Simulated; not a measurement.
# RbCl: the best doping with holes

RbCl (space group Fm3̄m, No. 225), a = 6.548 Å, at 300 K. The bands were computed in Quantum ESPRESSO with PBE on 14 × 14 × 14 k-points. Transport follows from them with one relaxation time τ for all states and with bands that stay as they are when carriers are added.

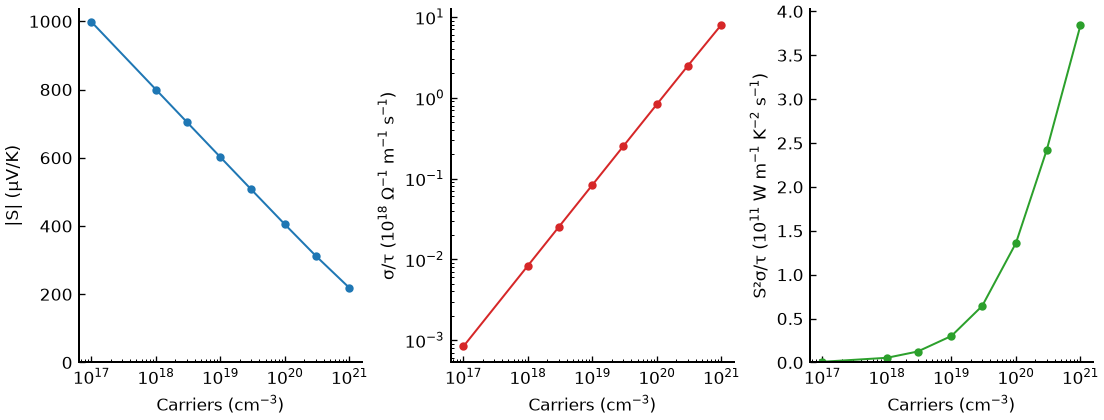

More holes conduct better but lower |S|; S²σ weighs the two. Here S²σ/τ still rises at 10²¹ cm⁻³, the heaviest doping shown, where |S| is 218 µV/K. To turn this into a power factor one needs τ, which these bands don't give: with τ = 10 fs it would be 38 µW cm⁻¹ K⁻². A crystal with so wide a gap can hardly be doped like this; the curves show what its bands alone would give.

Wall times in the study that this comes from, which may hold more runs than are used here (Quantum ESPRESSO's pw.x, PBE, RbCl, 2 atoms), all on 4 MPI ranks of Intel Xeon 6975P-C (Granite Rapids), shared host:

| run | k-mesh | cutoff | dense mesh | runs | wall time |
| --- | --- | --- | --- | --- | --- |
| SCF | 6×6×6 | 58 Ry | – | 7 | 4.2 to 7.4 s each |
| states at fixed density | 14×14×14 | 58 Ry | 14×14×14 | 1 | 17 s |
| bands at fixed density | – | 58 Ry | – | 7 | 1.6 to 18 s each |
| SCF | 6×6×6 | 45 Ry | – | 1 | 5.7 s |
| states at fixed density | 14×14×14 | 45 Ry | 14×14×14 | 1 | 9.8 s |
| bands at fixed density | – | 45 Ry | – | 1 | 11 s |

Each time is that of one step. Some steps read the files of earlier runs, which need not all be listed here.

[This study's Quantum ESPRESSO runs used version 7.5.]
